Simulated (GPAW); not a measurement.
# The L₃ absorption edge of Cu with and without a core hole

Copper (Cu), cubic, space group Fm3̄m (No. 225); a = 3.615 Å. The absorbing Cu atom has 12 Cu at 2.56 Å as nearest neighbours. The Cu L₃ edge was computed with LDA in GPAW, from dipole transitions into the empty bands. The lines are broadened by a Gaussian of 0.9 eV full width that widens to 3.5 eV at 25 eV.

Both curves are for the same site and scaled to the same mean over the first 20 eV, so a change of the whole doesn't show. Each counts energy from its own Fermi level.

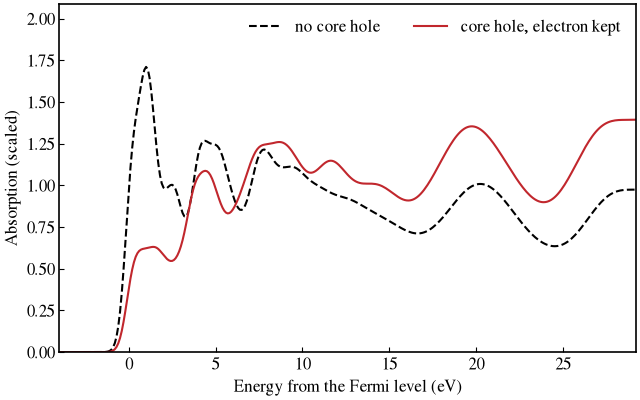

With the hole, the first 6 eV of the scaled curve hold 36 % less weight than without it. Point by point the curves differ by up to 64 % of the greatest height. In a metal the hole can pull levels below the Fermi level, where they fill and no longer absorb. Only the L₃ part is shown: the L₂ edge isn't added. The holes repeat every 5.7 Å, close enough that they may still act on each other.

Run times and hardware (GPAW, LDA, Cu, cutoff 430 eV), all on 1 thread of Intel Xeon 6975P-C (Granite Rapids), shared host:

| run | atoms | k-mesh | spectrum's k-mesh | empty bands | core hole | wall time |
| --- | --- | --- | --- | --- | --- | --- |
| SCF | 1 | 12×12×12 | – | – | – | 5.6 s |
| core-level spectrum | 1 | 16×16×16 | 14×14×14 | 10 | – | 11 s |
| core-level spectrum | 13 | 5×5×5 | 6×6×6 | 94 | XCH | 6.7 min |
